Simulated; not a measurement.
**Run report: BSiH₆ClO₂, geometry relaxation**

The run: geometry relaxation of BSiH₆ClO₂. Method and program: RKS PBE0-D4/def2-SVP.

The input holds or restrains some coordinates.

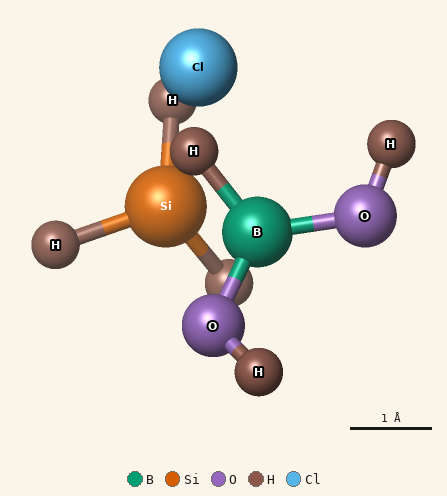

The starting structure (ball-and-stick view, seen at a tilt). Bond lengths as drawn: B–H 1.27 Å, B–O 1.35 Å, H–O 0.96 Å and H–Si 1.46 to 1.47 Å.

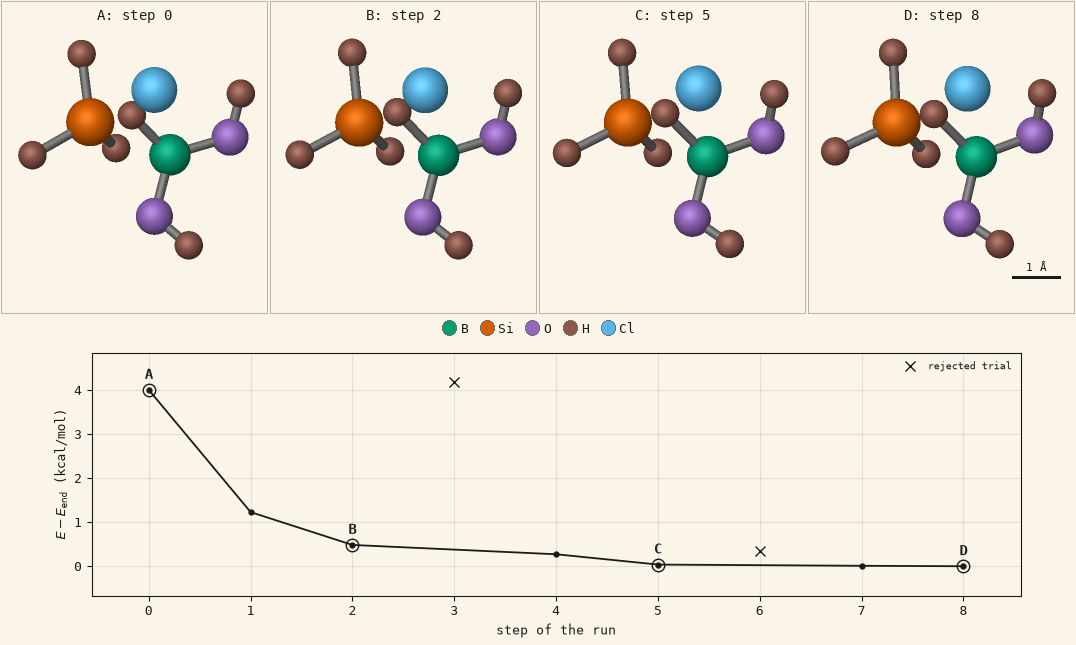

Frames of the restrained relaxation (ball-and-stick view, seen at a tilt) above the curves, on which the letters mark them (the first geometry is step 0 here and step 1 in the log).

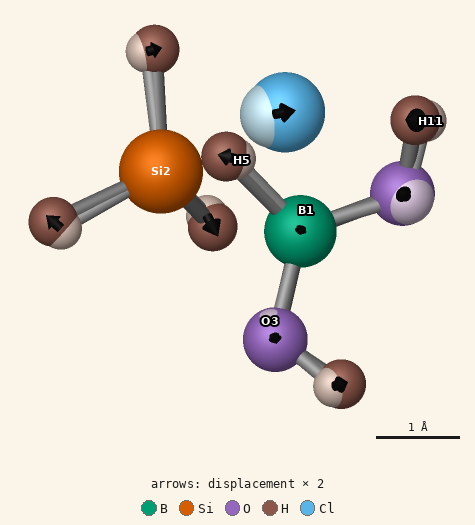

Start (faint) and end (solid) with the displacements as black arrows, magnified 2 times (ball-and-stick view, seen at a tilt). The two geometries are laid on each other by the best rigid fit. Over 8 geometry steps the energy falls by 4.01 kcal/mol. Largest force component: 1.2 eV/Å at the start, 0.032 eV/Å at the end. The line search rejected the trial steps at points 3, 6 (counted from 0) and went back. The largest move after the best rigid fit is that of H11, 0.21 Å. Largest moves by element: H 0.21 Å, Cl 0.14 Å, O 0.11 Å, B 0.05 Å, Si 0.02 Å. Among the contacts that change: B1–H5 1.272 → 1.401 Å, Si2–H7 1.455 → 1.485 Å, Si2–H8 1.461 → 1.487 Å, Si2–H9 1.465 → 1.490 Å. Among the angles that change: B1–O4–H11 118.0° → 111.5°, B1–O3–H10 116.6° → 111.4°, H8–Si2–H9 108.5° → 111.5°. (Atoms are counted from 1 in the order of the input.)

The input and output of the run follow.

### The input
```yaml
crystal:
  periodic: [false, false, false]
  atoms:
    - {symbol: B, position_ang: [-0.634100, 0.300300, -0.042200]}
    - {symbol: Si, position_ang: [1.264400, -0.842600, -0.309800]}
    - {symbol: O, position_ang: [-0.771000, 0.837300, -1.273400]}
    - {symbol: O, position_ang: [-1.686800, -0.253100, 0.599800]}
    - {symbol: H, position_ang: [0.368600, 0.707400, 0.627000]}
    - {symbol: Cl, position_ang: [-0.007800, 2.119500, 1.762300]}
    - {symbol: H, position_ang: [2.155700, -0.116700, -1.202400]}
    - {symbol: H, position_ang: [1.929400, -1.348500, 0.889200]}
    - {symbol: H, position_ang: [0.647500, -1.971200, -1.011300]}
    - {symbol: H, position_ang: [-1.667700, 1.001800, -1.572500]}
    - {symbol: H, position_ang: [-1.598000, -0.434200, 1.533400]}
basis:
  gaussian: {orbitals: def2-SVP}
hamiltonian: {xc: pbe0, dispersion: d4}
relax: {f_tol: 0.04, max_steps: 150, escape_saddle: false, constraints: [{distance: [0, 5]}, {distance: [1, 4]}, {distance: [0, 1]}, {distance: [4, 5]}]}
```

Command:
```bash
dft run in.yaml --threads 8 --pin off --events-out ev --progress --plain --max-ram 19148MiB
```

### Output
```
Functional definition: PBE0
  name "PBE0"
  cite "Adamo & Barone, J. Chem. Phys. 110, 6158 (1999) doi:10.1063/1.478522"
  cite "Perdew, Burke & Ernzerhof, Phys. Rev. Lett. 77, 3865 (1996) doi:10.1103/PhysRevLett.77.3865"
  parent pbe
  parameter a = 0.25
  parameter kappa = 0.804
  parameter beta = 0.06672455060314922
  exchange = (1 - a)*pbe_x(kappa = kappa, mu = beta*pi^2/3) + a*exact_x
  correlation = pbe_c(beta = beta)
1115 factors; integrals over basis functions are off by at most 3.1e-4 eV
mean field evaluation 1: about -25240.9213 eV, gradient 5.6e1 eV
mean field evaluation 2: about -25234.7530 eV, gradient 8.1e1 eV
mean field evaluation 4: about -25246.4666 eV, gradient 2.6e0 eV
mean field evaluation 8: about -25246.5244 eV, gradient 7.6e-2 eV
mean field evaluation 16: about -25246.5244 eV, gradient 5.6e-5 eV
mean field -25246.52441052 eV, -927.7926593776 hartree, gradient 5.6e-5 eV, S^2 0.000000; 0 other end points of the search recorded, 0 dependent functions left out
the calculation of the forces begins
reference -25246.52443636 eV, -927.7926603275 hartree; 29, 29 occupied and 79, 79 virtual orbitals, 1115 factors
relax step   1: F+E_penalty+E_count = -25246.72399749 eV  Δ(F+E_penalty+E_count) = +0.000e0 eV  max|allowed force component| = 1.164e0 eV/Å  Δτ_max = 0.0000 Å  (27 SCF iters, accepted)
  distance B 0 - Cl 5 held at 2.637795 Å   reaction = -9.1132e-1 eV/Å
  distance Si 1 - H 4 held at 2.020533 Å   reaction = +2.0160e0 eV/Å
  distance B 0 - Si 1 held at 2.232069 Å   reaction = -1.1241e0 eV/Å
  distance H 4 - Cl 5 held at 1.850570 Å   reaction = +2.4790e0 eV/Å
these checks for a lower state are left out or cut short: starts, cluster_reference, orbital_swaps, neighbouring_geometries, increment
1115 factors; integrals over basis functions are off by at most 3.2e-4 eV
mean field -25246.64408560 eV, -927.7970573559 hartree, gradient 1.7e-5 eV, S^2 0.000000; 0 other end points of the search recorded, 0 dependent functions left out
[... from here on the field's lines of each further geometry are left out, up to the last ...]
relax step   2: F+E_penalty+E_count = -25246.84439306 eV  Δ(F+E_penalty+E_count) = -1.204e-1 eV  max|allowed force component| = 3.693e-1 eV/Å  Δτ_max = 0.1266 Å  (31 SCF iters, accepted)
relax step   3: F+E_penalty+E_count = -25246.87673154 eV  Δ(F+E_penalty+E_count) = -3.234e-2 eV  max|allowed force component| = 1.583e-1 eV/Å  Δτ_max = 0.0631 Å  (31 SCF iters, accepted)
relax step   4: F+E_penalty+E_count = -25246.71620162 eV  Δ(F+E_penalty+E_count) = +1.605e-1 eV  max|allowed force component| = 1.052e0 eV/Å  Δτ_max = 0.1849 Å  (29 SCF iters, rejected (line search))
relax step   5: F+E_penalty+E_count = -25246.88590778 eV  Δ(F+E_penalty+E_count) = -9.176e-3 eV  max|allowed force component| = 8.252e-1 eV/Å  Δτ_max = 0.0912 Å  (31 SCF iters, accepted)
relax step   6: F+E_penalty+E_count = -25246.89605580 eV  Δ(F+E_penalty+E_count) = -1.015e-2 eV  max|allowed force component| = 1.211e-1 eV/Å  Δτ_max = 0.0882 Å  (30 SCF iters, accepted)
relax step   7: F+E_penalty+E_count = -25246.88289136 eV  Δ(F+E_penalty+E_count) = +1.316e-2 eV  max|allowed force component| = 4.724e-1 eV/Å  Δτ_max = 0.0635 Å  (30 SCF iters, rejected (line search))
relax step   8: F+E_penalty+E_count = -25246.89727719 eV  Δ(F+E_penalty+E_count) = -1.221e-3 eV  max|allowed force component| = 8.141e-2 eV/Å  Δτ_max = 0.0254 Å  (31 SCF iters, accepted)
the calculation of the forces begins
reference -25246.69702522 eV, -927.7990028509 hartree; 29, 29 occupied and 79, 79 virtual orbitals, 1115 factors
relax step   9: F+E_penalty+E_count = -25246.89770679 eV  Δ(F+E_penalty+E_count) = -4.296e-4 eV  max|allowed force component| = 3.193e-2 eV/Å  Δτ_max = 0.0236 Å  (31 SCF iters, accepted)
  distance B 0 - Cl 5 held at 2.637795 Å   reaction = +2.3889e-1 eV/Å
  distance Si 1 - H 4 held at 2.020533 Å   reaction = +1.0084e0 eV/Å
  distance B 0 - Si 1 held at 2.232069 Å   reaction = -1.2599e-1 eV/Å
  distance H 4 - Cl 5 held at 1.850570 Å   reaction = +1.2271e0 eV/Å
1115 factors; integrals over basis functions are off by at most 3.4e-4 eV
mean field -25246.69699957 eV, -927.7990019083 hartree, gradient 1.0e-5 eV, S^2 0.000000; 1 other end points of the search recorded, 0 dependent functions left out
the calculation of the forces begins
reference -25246.69702522 eV, -927.7990028509 hartree; 29, 29 occupied and 79, 79 virtual orbitals, 1115 factors
Total energy: -25246.89773244 eV, -927.8063787052 hartree
Atom 0 at    -0.636259     0.289753    -0.091897 Å, force    -0.066056     0.217835     0.202943 eV/Å
Atom 1 at     1.272686    -0.843470    -0.323985 Å, force    -0.297421     0.725512     0.469738 eV/Å
Atom 2 at    -0.798892     0.817015    -1.324777 Å, force    -0.008956     0.001082    -0.011645 eV/Å
Atom 3 at    -1.620790    -0.335223     0.599997 Å, force     0.015826    -0.011243     0.023133 eV/Å
Atom 4 at     0.474051     0.749896     0.627812 Å, force     0.005769     0.067326     0.306239 eV/Å
Atom 5 at    -0.120777     2.043956     1.809421 Å, force     0.361368    -1.013127    -0.951232 eV/Å
Atom 6 at     2.266655    -0.118537    -1.155381 Å, force     0.004570    -0.001209     0.004919 eV/Å
Atom 7 at     1.851113    -1.387738     0.933040 Å, force     0.003877     0.002118     0.001775 eV/Å
Atom 8 at     0.538897    -1.892270    -1.086266 Å, force     0.004085     0.001473    -0.005881 eV/Å
Atom 9 at    -1.734109     0.925577    -1.542097 Å, force    -0.011022     0.007833    -0.008060 eV/Å
Atom 10 at    -1.492374    -0.248958     1.554234 Å, force    -0.012039     0.002401    -0.031929 eV/Å
Dipole moment:     0.028501    -0.695222    -0.433847 e Å
```

### Trajectory as extended XYZ (Å, eV, eV/Å), 9 frames, from step=1 to step=9
```
11
Properties=species:S:1:pos:R:3:forces:R:3 step=1 energy=-25246.72400
B    -0.6341    0.3003   -0.0422   -1.5161   0.0415  -0.4592
Si    1.2644   -0.8426   -0.3098   -0.5669   0.6835   0.4341
O    -0.7710    0.8373   -1.2734    0.5548   0.0507  -0.3589
O    -1.6868   -0.2531    0.5998   -0.2459  -0.3191  -0.3340
H     0.3686    0.7074    0.6270    1.5538   0.5382   1.1401
Cl   -0.0078    2.1195    1.7623    0.1934  -1.0717  -0.9021
H     2.1557   -0.1167   -1.2024    0.3504   0.4055  -0.2664
H     1.9294   -1.3485    0.8892    0.1913  -0.0189   0.5146
H     0.6475   -1.9712   -1.0113   -0.4047  -0.3120  -0.2391
H    -1.6677    1.0018   -1.5725   -0.2960  -0.0607   0.1418
H    -1.5980   -0.4342    1.5334    0.1858   0.0629   0.3291
11
Properties=species:S:1:pos:R:3:forces:R:3 step=2 energy=-25246.84439
B    -0.6287    0.3247   -0.0351   -0.5482  -0.0924  -0.0693
Si    1.2476   -0.8483   -0.3282   -0.4353   0.8080   0.5790
O    -0.7471    0.8208   -1.2879    0.1779   0.2090  -0.1829
O    -1.6526   -0.3186    0.5786   -0.1546  -0.0036   0.0011
H     0.4396    0.7140    0.6662    0.5585   0.2062   0.4297
Cl    0.0121    2.1304    1.7778    0.1248  -1.0863  -0.8998
H     2.1506   -0.0660   -1.1973    0.1245  -0.0082  -0.0741
H     1.8796   -1.3055    0.9327    0.0880  -0.1058   0.0239
H     0.5260   -1.9445   -1.0349    0.0238   0.0335   0.0212
H    -1.6512    0.9400   -1.6003   -0.0916  -0.0570   0.1490
H    -1.5757   -0.4469    1.5284    0.1323   0.0965   0.0222
11
Properties=species:S:1:pos:R:3:forces:R:3 step=3 energy=-25246.87673
B    -0.6306    0.3032   -0.0578   -0.4540   0.1783   0.0819
Si    1.2615   -0.8508   -0.3233   -0.3261   0.7384   0.5163
O    -0.7654    0.8298   -1.2982    0.1455   0.0558  -0.0742
O    -1.6611   -0.3056    0.5833    0.0314  -0.0733  -0.0031
H     0.4627    0.7177    0.6688    0.1573   0.2376   0.3404
Cl   -0.0485    2.1164    1.7674    0.2875  -1.1432  -0.9274
H     2.1916   -0.0865   -1.1944   -0.0061  -0.0655   0.0043
H     1.9062   -1.3351    0.9298   -0.0141  -0.0337  -0.0646
H     0.5225   -1.9385   -1.0334    0.0730   0.0621   0.0357
H    -1.6805    0.9638   -1.5773    0.0151  -0.0578   0.1583
H    -1.5581   -0.4143    1.5353    0.0905   0.1015  -0.0676
11
Properties=species:S:1:pos:R:3:forces:R:3 step=4 energy=-25246.71620 accepted=F
B    -0.6707    0.3055   -0.0891    1.8875  -0.0477   0.8560
Si    1.2406   -0.8254   -0.3130    0.1832   0.5582   0.4292
O    -0.7586    0.8812   -1.2846   -0.7063   0.2117  -0.3591
O    -1.5975   -0.4544    0.5274   -0.2632   0.4635   0.9525
H     0.4940    0.7820    0.6572   -0.3576  -0.1164   0.0335
Cl   -0.1552    2.1361    1.7387    0.2292  -1.2438  -0.9188
H     2.2752   -0.1946   -1.1883   -0.1545   0.0716   0.1134
H     1.8573   -1.3869    0.9200   -0.0415   0.0181   0.0462
H     0.5260   -1.9023   -1.0581   -0.1063   0.0748   0.0236
H    -1.7136    0.9417   -1.3968   -0.4118   0.3340  -0.7808
H    -1.4974   -0.2830    1.4866   -0.2587  -0.3241  -0.3956
11
Properties=species:S:1:pos:R:3:forces:R:3 step=5 energy=-25246.88591
B    -0.6379    0.3011   -0.0857    0.1546   0.2033   0.3002
Si    1.2635   -0.8458   -0.3126   -0.2116   0.6894   0.4234
O    -0.7805    0.8475   -1.3111   -0.2382   0.0237  -0.0515
O    -1.6302   -0.3441    0.5740   -0.1308   0.0221  -0.7777
H     0.4776    0.7445    0.6548   -0.0876   0.1315   0.2478
Cl   -0.1110    2.0942    1.7757    0.3454  -1.1324  -0.9525
H     2.2319   -0.1281   -1.1847   -0.0298  -0.0274   0.0365
H     1.8915   -1.3705    0.9325   -0.0391   0.0249  -0.0256
H     0.5234   -1.9209   -1.0370    0.0182   0.0449   0.0159
H    -1.7197    0.9624   -1.5216    0.1362   0.0128  -0.0419
H    -1.5084   -0.3403    1.5158    0.0827   0.0071   0.8252
11
Properties=species:S:1:pos:R:3:forces:R:3 step=6 energy=-25246.89606
B    -0.6372    0.2917   -0.0850    0.0228   0.2051   0.1620
Si    1.2693   -0.8444   -0.3232   -0.2345   0.7172   0.4642
O    -0.7815    0.8146   -1.3231   -0.0694   0.0365   0.0370
O    -1.6323   -0.3341    0.5893   -0.0250   0.0042  -0.0910
H     0.4752    0.7417    0.6444   -0.0366   0.0591   0.2805
Cl   -0.1185    2.0453    1.8160    0.3441  -1.0348  -0.9619
H     2.2406   -0.1200   -1.1831   -0.0106  -0.0023   0.0153
H     1.8880   -1.3666    0.9256   -0.0231  -0.0044  -0.0132
H     0.5351   -1.9096   -1.0637    0.0016   0.0099   0.0183
H    -1.7154    0.9392   -1.5406    0.0149  -0.0031  -0.0323
H    -1.5230   -0.2578    1.5435    0.0159   0.0126   0.1211
11
Properties=species:S:1:pos:R:3:forces:R:3 step=7 energy=-25246.88289 accepted=F
B    -0.6345    0.2869   -0.0877   -0.2022   0.3485   0.4293
Si    1.2733   -0.8469   -0.3266   -0.2999   0.7593   0.4763
O    -0.8031    0.8608   -1.2946    0.4724  -0.1730  -0.1960
O    -1.6306   -0.3261    0.6016    0.0609  -0.0994  -0.1543
H     0.4771    0.7408    0.6367   -0.0136   0.1194   0.3345
Cl   -0.1143    2.0460    1.8077    0.3879  -1.0453  -0.9292
H     2.2606   -0.1171   -1.1613    0.0031   0.0020  -0.0028
H     1.8656   -1.3884    0.9253   -0.0097  -0.0112  -0.0011
H     0.5400   -1.8951   -1.0897   -0.0063  -0.0100  -0.0051
H    -1.7217    0.8815   -1.5661   -0.4205   0.1030  -0.0253
H    -1.5122   -0.2425    1.5548    0.0279   0.0067   0.0738
11
Properties=species:S:1:pos:R:3:forces:R:3 step=8 energy=-25246.89728
B    -0.6350    0.2892   -0.0903   -0.0542   0.2355   0.1774
Si    1.2740   -0.8434   -0.3249   -0.2830   0.7187   0.4768
O    -0.7911    0.8197   -1.3234    0.0095  -0.0138   0.0081
O    -1.6241   -0.3355    0.5942   -0.0086  -0.0047   0.0814
H     0.4735    0.7437    0.6359    0.0075   0.0591   0.2978
Cl   -0.1229    2.0353    1.8193    0.3534  -1.0096  -0.9508
H     2.2534   -0.1162   -1.1720    0.0012  -0.0077   0.0065
H     1.8726   -1.3806    0.9263   -0.0025   0.0119  -0.0009
H     0.5366   -1.9018   -1.0702    0.0022   0.0070  -0.0114
H    -1.7254    0.9259   -1.5448   -0.0228   0.0121  -0.0126
H    -1.5113   -0.2363    1.5500   -0.0027  -0.0084  -0.0724
11
Properties=species:S:1:pos:R:3:forces:R:3 step=9 energy=-25246.89771
B    -0.6363    0.2898   -0.0919   -0.0661   0.2178   0.2029
Si    1.2727   -0.8435   -0.3240   -0.2974   0.7255   0.4697
O    -0.7989    0.8170   -1.3248   -0.0090   0.0011  -0.0116
O    -1.6208   -0.3352    0.6000    0.0158  -0.0112   0.0231
H     0.4741    0.7499    0.6278    0.0058   0.0673   0.3062
Cl   -0.1208    2.0440    1.8094    0.3614  -1.0131  -0.9512
H     2.2667   -0.1185   -1.1554    0.0046  -0.0012   0.0049
H     1.8511   -1.3877    0.9330    0.0039   0.0021   0.0018
H     0.5389   -1.8923   -1.0863    0.0041   0.0015  -0.0059
H    -1.7341    0.9256   -1.5421   -0.0110   0.0078  -0.0081
H    -1.4924   -0.2490    1.5542   -0.0120   0.0024  -0.0319
```

### Results in brief

| quantity | value |
| --- | --- |
| outcome | converged under the restraints of the input |
| total energy | −25246.8977 eV |
| mean-field energy | −25246.6970 eV |
| dispersion energy | −0.2007 eV |
| SCF solution under orbital rotations | stable |
| largest force (length of the vector) at the end, held atoms and coordinates included | 1.436 eV/Å |
| dipole moment | 3.94 D |
| hardware | 8 threads of Intel Xeon, 31 GiB of memory available, shared host |
| wall time | 12 s (CPU time 70 s) |
| peak memory | 0.26 GiB |
